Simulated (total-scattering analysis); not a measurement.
# Isotope substitution in liquid Cu₈₃Pt₁₇

The sample is liquid Cu₈₃Pt₁₇ at 1790 K, 600 atoms in a periodic box. The method: classical molecular dynamics, EAM universal-3 functions (Foiles, Baskes and Daw, Phys. Rev. B 33, 7983 (1986)). The density is 10.15 g/cm³. All curves are averages over 8.0 ps. How it was made: 600 atoms placed at random at 10.3 g/cm³, melted at 2760 K for 8 ps, cooled at 100 K/ps. Whether it lies above its melting point isn't tested. F(Q) was worked out twice from the same atoms, with all Cu as ⁶⁵Cu and as ⁶³Cu.

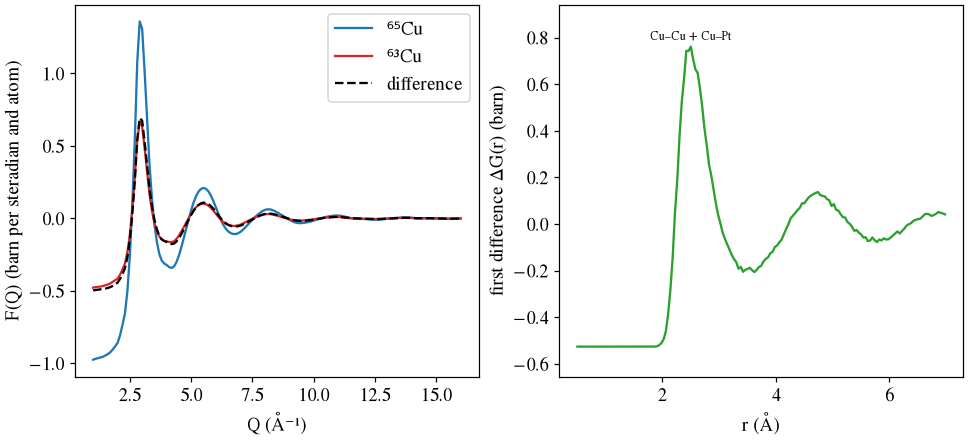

⁶⁵Cu scatters neutrons with a length of 10.20 fm, ⁶³Cu with 6.48 fm. All other atoms scatter as before, so in the difference of the two F(Q) every pair without Cu cancels. What is left weighs Cu–Cu with 81 % and Cu–Pt with 19 %. The right panel shows the same difference by distance, taken straight from the pair functions: a peak at 2.49 Å for Cu–Cu and Cu–Pt.

Unless a measurement is named, the values are calculated.

Run time: 21 s on 1 thread of Intel Xeon 6975P-C (Granite Rapids), shared host (LAMMPS, dynamics of 36882 steps in all, Cu62Pt13, 600 atoms).
